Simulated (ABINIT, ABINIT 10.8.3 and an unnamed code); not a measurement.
**Do two plane-wave codes agree on K2NaAlH6 (Fm-3m)?**

At matched settings, how closely do two programs agree for K2NaAlH6 (Fm-3m)?

Calculated with ABINIT 10.8.3 and the unnamed code; LDA and many-body steps on it, plane waves.

## Step 1: Starting point

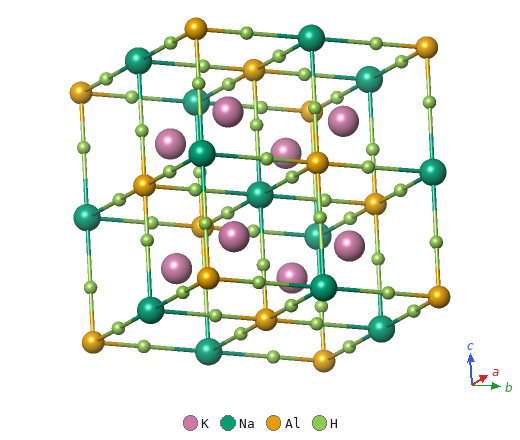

The cell as given, from a free direction (potassium pink, sodium teal, aluminium orange, hydrogen green). This picture shows the conventional cell, with its axes. Some periodic images of atoms are drawn too.

Structure file:

```cif
data_structure
_symmetry_space_group_name_H-M 'Fm-3m'
_symmetry_Int_Tables_number 225
_cell_length_a 8.0281
_cell_length_b 8.0281
_cell_length_c 8.0281
_cell_angle_alpha 90.000
_cell_angle_beta 90.000
_cell_angle_gamma 90.000
_cell_volume 517.41
loop_
_atom_site_label
_atom_site_type_symbol
_atom_site_symmetry_multiplicity
_atom_site_Wyckoff_symbol
_atom_site_fract_x
_atom_site_fract_y
_atom_site_fract_z
_atom_site_occupancy
K1 K 8 c 0.25000 0.75000 0.75000 1
Na1 Na 4 b 0.50000 0.00000 0.00000 1
Al1 Al 4 a 0.00000 0.00000 0.00000 1
H1 H 24 e 0.50000 0.71953 0.00000 1
```

The cell and positions are those that the Materials Project relaxed with its own functionals (PBE, PBE+U or r2SCAN), kept fixed.

## Step 2: Empty states on the mesh, 2×2×2 mesh, 250 bands

This step: ABINIT 10.8.3; DFT, LDA, plane waves, norm-conserving pseudopotentials.

The sums over transitions need many empty states on a uniform mesh; this step solves for them.

Contents of run.abi:

```
acell 3*1.0 Angstrom
rprim 
  0.000000000000 4.014033150000 4.014033150000
  4.014033150000 0.000000000000 4.014033150000
  4.014033150000 4.014033150000 0.000000000000
ntypat 4
znucl 19 11 13 1
natom 10
typat 1 1 2 3 4 4 4 4 4 4
xred 
  0.250000000000 0.250000000000 0.250000000000
  0.750000000000 0.750000000000 0.750000000000
  0.500000000000 0.500000000000 0.500000000000
  0.000000000000 0.000000000000 0.000000000000
  0.219525020000 0.780474980000 0.219525020000
  0.219525020000 0.780474980000 0.780474980000
  0.780474980000 0.219525020000 0.780474980000
  0.780474980000 0.219525020000 0.219525020000
  0.780474980000 0.780474980000 0.219525020000
  0.219525020000 0.219525020000 0.780474980000
pp_dirpath "pseudos"
pseudos "K.upf, Na.upf, Al.upf, H.upf"
ecut 38
ngkpt 2 2 2
nshiftk 1
shiftk 0 0 0
kptopt 1
chksymbreak 0
iscf -2
irdden 1
istwfk *1
nband 250
nbdbuf 22
tolwfr 1e-09
nstep 60
prtvol 0
indata_prefix "in"
outdata_prefix "out"
tmpdata_prefix "tmp"
```

Launch:

```console
> OMP_NUM_THREADS=1 mpirun -n 4 abinit run.abi > log
```

Numbers of over 12 decimals in the logs are rounded to 6 here.

What it wrote:

```text
.Version 10.8.3 of ABINIT. v10.8.2 released Aug 2026.

 Symmetries : space group Fm -3 m (#225); Bravais cF (face-center cubic)
[... echo of the input left out ...]
== DATASET  1 ==================================================================
-   mpi_nproc: 4, omp_nthreads: 1 (-1 if OMP is not activated)
-    --> not optimal distribution: autoparal keyword recommended in input file <--

--- !DatasetInfo
iteration_state: {dtset: 1, }
dimensions: {natom: 10, nkpt: 3, mband: 250, nsppol: 1, nspinor: 1, nspden: 1, mpw: 9841, }
cutoff_energies: {ecut:  38.0, pawecutdg:  -1.0, }
[...]
2.81201    2.81201    2.82354    2.82354    2.84564    2.84564    2.84564    2.84590
   2.84590    2.85235    2.85235    2.85235    2.88862    2.88870    2.88893    2.88907
   2.88935    2.89324
 prteigrs : prtvol=0 or 1, do not print more k-points.

== END DATASET(S) ==============================================================
================================================================================

 -outvars: echo values of variables after computation  --------
            nband         250
             nkpt           3
          spgroup         225
 [... the other variables as echoed above ...]

 Calculation completed.
```

The job ended after 2 min (4 MPI ranks of Arm Neoverse V2, shared host; peak memory 0.5 GiB).

Numbers from this step:

```
gap                                                           : 2.023 eV
k of the valence top                                          : 0.5, 0.5, 0
k of the conduction bottom                                    : 0, 0, 0
least direct gap                                              : 2.510 eV
k points computed                                             : 3
lowest point of the top converged band, above the valence top : 72.1956 eV
```

On this mesh the gap is 2.023 eV.

The density comes from a self-consistent run that is not shown.

## Step 3: Screening, 2×2×2 mesh, 103 bands, screening to 114.3 eV

The RPA dielectric matrix is built and inverted for each q.

This step: RPA screening on LDA, plane waves, norm-conserving pseudopotentials.

Changes to run.abi since step 2:

```diff
@@ -28,10 +28,11 @@
 chksymbreak 0
-iscf -2
-irdden 1
 istwfk *1
-nband 250
-nbdbuf 22
-tolwfr 1e-09
-nstep 60
-prtvol 0
+occopt 1
+irdwfk 1
+optdriver 3
+nband 103
+ecuteps 4.2
+inclvkb 2
+awtr 1
+symchi 1
 indata_prefix "in"
```

What it wrote:

```text
.Version 10.8.3 of ABINIT. v10.8.2 released Aug 2026.

 Symmetries : space group Fm -3 m (#225); Bravais cF (face-center cubic)
[... echo of the input left out ...]
== DATASET  1 ==================================================================
-   mpi_nproc: 4, omp_nthreads: 1 (-1 if OMP is not activated)

--- !DatasetInfo
iteration_state: {dtset: 1, }
dimensions: {natom: 10, nkpt: 3, mband: 103, nsppol: 1, nspinor: 1, nspden: 1, mpw: 9841, }
cutoff_energies: {ecut:  38.0, pawecutdg:  -1.0, }
electrons: {nelect:   3.60000000E+01, charge:   0.00000000E+00, occopt:   1.00000000E+00, tsmear:   1.00000000E-02, }

 SCREENING: Calculation of the susceptibility and dielectric matrices

 Based on a program developped by R.W. Godby, V. Olevano, G. Onida, and L. Reining.
 Incorporated in ABINIT by V. Olevano, G.-M. Rignanese, and M. Torrent.
.Using double precision arithmetic ; gwpc =  8

[... cell and pseudopotentials left out ...]
--------------------------------------------------------------------------------

 ==== K-mesh for the wavefunctions ====
 Number of points in the irreducible wedge :     3
[... list of points left out ...]
 Together with 48 symmetry operations and time-reversal symmetry
 yields     8 points in the full Brillouin Zone.

 ==== Q-mesh for the screening function ====
 Number of points in the irreducible wedge :     3
[... list of points left out ...]
 Together with 48 symmetry operations and time-reversal symmetry
 yields     8 points in the full Brillouin Zone.

 setmesh: FFT mesh size selected  =    40x   40x   40
          total number of points  =        64000

 vcoul_init : cutoff-mode = AUXILIARY_FUNCTION
 q-points for optical limit:   1
     1)      0.000010    0.000020    0.000030

- screening: taking advantage of time-reversal symmetry
- Maximum band index for partially occupied states nbvw = 18
- Remaining bands to be divided among processors   nbcw = 85
- Number of bands treated by each node ~21

 Number of electrons calculated from density =   36.0000; Expected =   36.0000
 average of density, n =  0.041241
 r_s =    1.7955
 omega_plasma =   19.5894 [eV]

 calculating chi0 at frequencies [eV] :
  1    0.000000E+00    0.000000E+00
  2    0.000000E+00    1.958944E+01

--------------------------------------------------------------------------------
  q-point number  1        q = ( 0.000000, 0.000000, 0.000000) [r.l.u.]
--------------------------------------------------------------------------------
[... chi0 elements left out ...]
 For q-point:  0.000010 0.000020 0.000030
  dielectric constant =   3.7718
  dielectric constant without local fields =   4.3133

  Average fulfillment of the sum rule on Im[epsilon] for q-point    1 :     53.10  [%]
[... wings left out ...]
  q-point number  2        q = ( 0.500000, 0.000000, 0.000000) [r.l.u.]
--------------------------------------------------------------------------------
[... chi0 elements left out ...]
  Average fulfillment of the sum rule on Im[epsilon] for q-point    2 :     58.44  [%]

 [... 1 further q-points ...]
```

Wall time 14 s (4 MPI ranks); peak memory 1.4 GiB; 56 s of CPU time.

Numbers from this step:

```yaml
eps_infinity_with_local_fields_on_this_mesh_along_the_program_s_q_direction: 3.772
the_same_without_local_fields: 4.313
plasma_frequency: 19.59 eV
plane_waves_in_the_screening_matrix: 339
```

Local fields lower ε∞ by 13 %. On a Γ-centred mesh this coarse the value itself is usually too large, while a short band sum pulls it down.

## Step 4: ABINIT, norm-conserving, Godby-Needs plasmon pole

The self-energy is evaluated for the states that the input lists, and the levels follow from it, in one-shot runs by the linearised quasiparticle equation.

This step: G0W0 on LDA, plane waves, norm-conserving pseudopotentials.

Changes to run.abi since step 3:

```diff
@@ -31,8 +31,17 @@
 irdwfk 1
-optdriver 3
+optdriver 4
 nband 103
+gwcalctyp 0
+ecutsigx 38
+symsigma 1
+nkptgw 2
+kptgw 
+  0.5000000000 0.5000000000 0.0000000000
+  0.0000000000 0.0000000000 0.0000000000
+bdgw 
+  17 21
+  17 22
 ecuteps 4.2
-inclvkb 2
-awtr 1
-symchi 1
+irdscr 1
+ppmodel 1
 indata_prefix "in"
```

What it wrote:

```text
.Version 10.8.3 of ABINIT. v10.8.2 released Aug 2026.

 Symmetries : space group Fm -3 m (#225); Bravais cF (face-center cubic)
[... echo of the input left out ...]
== DATASET  1 ==================================================================
-   mpi_nproc: 4, omp_nthreads: 1 (-1 if OMP is not activated)

--- !DatasetInfo
iteration_state: {dtset: 1, }
dimensions: {natom: 10, nkpt: 3, mband: 103, nsppol: 1, nspinor: 1, nspden: 1, mpw: 9841, }
cutoff_energies: {ecut:  38.0, pawecutdg:  -1.0, }
electrons: {nelect:   3.60000000E+01, charge:   0.00000000E+00, occopt:   1.00000000E+00, tsmear:   1.00000000E-02, }

 SIGMA: Calculation of the GW corrections

 Based on a program developped by R.W. Godby, V. Olevano, G. Onida, and L. Reining.
 Incorporated in ABINIT by V. Olevano, G.-M. Rignanese, and M. Torrent.
.Using double precision arithmetic ; gwpc =  8

[... cell and pseudopotentials left out ...]
--------------------------------------------------------------------------------

 ==== K-mesh for the wavefunctions ====
 Number of points in the irreducible wedge :     3
[... list of points left out ...]
 Together with 48 symmetry operations and time-reversal symmetry
 yields     8 points in the full Brillouin Zone.

 ==== Q-mesh for screening function ====
 Number of points in the irreducible wedge :     3
[... list of points left out ...]
 Together with 48 symmetry operations and time-reversal symmetry
 yields     8 points in the full Brillouin Zone.

 vcoul_init : cutoff-mode = AUXILIARY_FUNCTION
 q-points for optical limit:   1
     1)      0.000010    0.000020    0.000030
 setmesh: FFT mesh size selected  =    60x   60x   60
          total number of points  =       216000

 Number of electrons calculated from density =   36.0000; Expected =   36.0000
 average of density, n =  0.041241
 r_s =    1.7955
 omega_plasma =   19.5894 [eV]

 === KS Band Gaps ===
  >>>> For spin  1
   Minimum direct gap =   2.5103 [eV], located at k-point      :   0.0000  0.0000  0.0000
   Fundamental gap    =   2.0231 [eV], Top of valence bands at :   0.5000  0.5000  0.0000
                                       Bottom of conduction at :   0.0000  0.0000  0.0000
 SIGMA fundamental parameters:
 PLASMON POLE MODEL  1
 number of plane-waves for SigmaX                 9841
 number of plane-waves for SigmaC and W            339
 number of plane-waves for wavefunctions          9841
 number of bands                                   103
 number of independent spin polarizations            1
 number of spinorial components                      1
 number of k-points in IBZ                           3
 number of q-points in IBZ                           3
 number of symmetry operations                      48
 number of k-points in BZ                            8
 number of q-points in BZ                            8
 number of frequencies for dSigma/dE                 9
 frequency step for dSigma/dE [eV]                0.25
 number of omega for Sigma on real axis              0
 max omega for Sigma on real axis  [eV]           0.00
 zcut for avoiding poles [eV]                     0.10

 EPSILON^-1 parameters (SCR file):
 dimension of the eps^-1 matrix on file            339
 dimension of the eps^-1 matrix used               339
 number of plane-waves for wavefunctions          9841
 number of bands                                   103
 number of q-points in IBZ                           3
 number of frequencies                               2
 number of real frequencies                          1
 number of imag frequencies                          1

 matrix elements of self-energy operator (all in [eV])

 Perturbative Calculation

--- !SelfEnergy_ee
iteration_state: {dtset: 1, }
kpoint     : [   0.500,    0.500,    0.000, ]
spin       : 1
KS_gap     :    3.228
QP_gap     :    5.541
Delta_QP_KS:    2.313
data: !SigmaeeData |
     Band     E0 <VxcDFT>   SigX SigC(E0)      Z dSigC/dE  Sig(E)    E-E0       E
       17  -0.040 -10.253 -13.342   1.935   0.801  -0.248 -11.178  -0.925  -0.965
       18   1.874 -11.170 -14.166   1.875   0.800  -0.250 -12.067  -0.897   0.978
       19   5.103  -8.263  -3.503  -3.070   0.838  -0.194  -6.846   1.416   6.519
       20   7.206  -9.407  -4.181  -3.184   0.829  -0.206  -7.714   1.693   8.898
       21   7.206  -9.407  -4.181  -3.184   0.829  -0.206  -7.714   1.693   8.898

--- !SelfEnergy_ee
iteration_state: {dtset: 1, }
kpoint     : [   0.000,    0.000,    0.000, ]
spin       : 1
KS_gap     :    2.510
QP_gap     :    4.627
Delta_QP_KS:    2.117
data: !SigmaeeData |
     Band     E0 <VxcDFT>   SigX SigC(E0)      Z dSigC/dE  Sig(E)    E-E0       E
       17   1.387 -10.771 -13.695   1.853   0.801  -0.248 -11.628  -0.858   0.529
       18   1.387 -10.771 -13.695   1.853   0.801  -0.248 -11.628  -0.858   0.529
       19   3.897  -8.623  -4.189  -2.921   0.832  -0.202  -7.364   1.260   5.157
       20   7.209  -8.631  -3.820  -3.238   0.830  -0.205  -7.325   1.306   8.515
       21   7.209  -8.631  -3.820  -3.238   0.830  -0.205  -7.325   1.306   8.515
       22   7.209  -8.631  -3.820  -3.238   0.830  -0.205  -7.325   1.306   8.515

== END DATASET(S) ==============================================================
================================================================================

 -outvars: echo values of variables after computation  --------
           etotal      0.0000000000E+00
            nband         103
             nkpt           3
          spgroup         225
 [... the other variables as echoed above ...]

 Calculation completed.
```

It took 8.7 s on 4 MPI ranks; peak memory 1 GiB; 34 s of CPU time.

This step gave:

- G0W0 gap on the points computed: 4.179 eV
- starting gap on the mesh: 2.023 eV
- k of the valence top: 0.5, 0.5, 0
- k of the conduction bottom: 0, 0, 0
- Z at the valence top: 0.8
- Z at the conduction bottom: 0.832
- least direct G0W0 gap on the computed points: 4.628 eV

The gap on the mesh goes from 2.02 eV to 4.18 eV, a correction of +2.16 eV.

## Step 5: Screening, 2×2×2 mesh, 103 bands, screening to 114.3 eV

This step: RPA screening on LDA, plane waves, norm-conserving pseudopotentials.

Changes to run.abi since step 4:

```diff
@@ -31,17 +31,14 @@
 irdwfk 1
-optdriver 4
+optdriver 3
 nband 103
-gwcalctyp 0
-ecutsigx 38
-symsigma 1
-nkptgw 2
-kptgw 
-  0.5000000000 0.5000000000 0.0000000000
-  0.0000000000 0.0000000000 0.0000000000
-bdgw 
-  17 21
-  17 22
 ecuteps 4.2
-irdscr 1
-ppmodel 1
+inclvkb 2
+awtr 1
+symchi 1
+gwcalctyp 2
+nfreqre 16
+freqremax 40 eV
+nfreqim 8
+spmeth 1
+nomegasf 120
 indata_prefix "in"
```

What it wrote:

```text
.Version 10.8.3 of ABINIT. v10.8.2 released Aug 2026.

 Symmetries : space group Fm -3 m (#225); Bravais cF (face-center cubic)
[... echo of the input left out ...]
== DATASET  1 ==================================================================
-   mpi_nproc: 4, omp_nthreads: 1 (-1 if OMP is not activated)

--- !DatasetInfo
iteration_state: {dtset: 1, }
dimensions: {natom: 10, nkpt: 3, mband: 103, nsppol: 1, nspinor: 1, nspden: 1, mpw: 9841, }
cutoff_energies: {ecut:  38.0, pawecutdg:  -1.0, }
electrons: {nelect:   3.60000000E+01, charge:   0.00000000E+00, occopt:   1.00000000E+00, tsmear:   1.00000000E-02, }

 SCREENING: Calculation of the susceptibility and dielectric matrices

 Based on a program developped by R.W. Godby, V. Olevano, G. Onida, and L. Reining.
 Incorporated in ABINIT by V. Olevano, G.-M. Rignanese, and M. Torrent.
.Using double precision arithmetic ; gwpc =  8

[... cell and pseudopotentials left out ...]
--------------------------------------------------------------------------------

 ==== K-mesh for the wavefunctions ====
 Number of points in the irreducible wedge :     3
[... list of points left out ...]
 Together with 48 symmetry operations and time-reversal symmetry
 yields     8 points in the full Brillouin Zone.

 ==== Q-mesh for the screening function ====
 Number of points in the irreducible wedge :     3
[... list of points left out ...]
 Together with 48 symmetry operations and time-reversal symmetry
 yields     8 points in the full Brillouin Zone.

 setmesh: FFT mesh size selected  =    40x   40x   40
          total number of points  =        64000

 vcoul_init : cutoff-mode = AUXILIARY_FUNCTION
 q-points for optical limit:   1
     1)      0.000010    0.000020    0.000030

- screening: taking advantage of time-reversal symmetry
- Maximum band index for partially occupied states nbvw = 18
- Remaining bands to be divided among processors   nbcw = 85
- Number of bands treated by each node ~21

 Number of electrons calculated from density =   36.0000; Expected =   36.0000
 average of density, n =  0.041241
 r_s =    1.7955
 omega_plasma =   19.5894 [eV]

 calculating chi0 at frequencies [eV] :
  1    0.000000E+00    0.000000E+00
  2    2.666667E+00    0.000000E+00
  3    5.333333E+00    0.000000E+00
[...]
23    0.000000E+00    4.989091E+01
 24    0.000000E+00    7.024694E+01

--------------------------------------------------------------------------------
  q-point number  1        q = ( 0.000000, 0.000000, 0.000000) [r.l.u.]
--------------------------------------------------------------------------------
[... chi0 elements left out ...]
  [... further frequencies ...]

 No. of calculated frequencies >  15, stop printing
 For q-point:  0.000010 0.000020 0.000030
  dielectric constant =   3.7836
  dielectric constant without local fields =   4.3286

  Average fulfillment of the sum rule on Im[epsilon] for q-point    1 :     53.10  [%]
[... wings left out ...]
  q-point number  2        q = ( 0.500000, 0.000000, 0.000000) [r.l.u.]
--------------------------------------------------------------------------------
[... chi0 elements left out ...]
  [... further frequencies ...]

 No. of calculated frequencies >  15, stop printing
  Average fulfillment of the sum rule on Im[epsilon] for q-point    2 :     58.44  [%]

 [... 1 further q-points ...]
```

Run time: 19 s. Hardware: 4 MPI ranks; peak memory 2 GiB.

Numbers from this step:

```
ε∞ with local fields, on this mesh, along the program's q direction : 3.784
the same without local fields                                       : 4.329
plasma frequency                                                    : 19.59 eV
plane waves in the screening matrix                                 : 339
```

(Part 1 of 3 ends here.)

[Paths, hosts, dates, memory and timing lines, banners, echoed tables and standing remarks are left out of the program output.]

[Logs are printed without paths, hosts, clocks, repeated set-up lines and the standing remarks that a program may print on its own settings, such as how far it seeks lower states.]

[Runs of the session that timed out or met a known fault of the program may be left out.]

[Hosts, paths, dates, database ids (printed as entryN), source tags and the programs' standing remarks are cut or masked in the printed files.]

[G0W0 gaps are taken among the corrected bands and points alone; a level outside them can change the order at an edge.]

[Where the unnamed code stands beside ABINIT at settings called matched, ABINIT's density can come from a denser mesh and the files from another edition; pairs whose starting gaps differed by over 0.03 eV were left out, so agreement reads better than it is.]
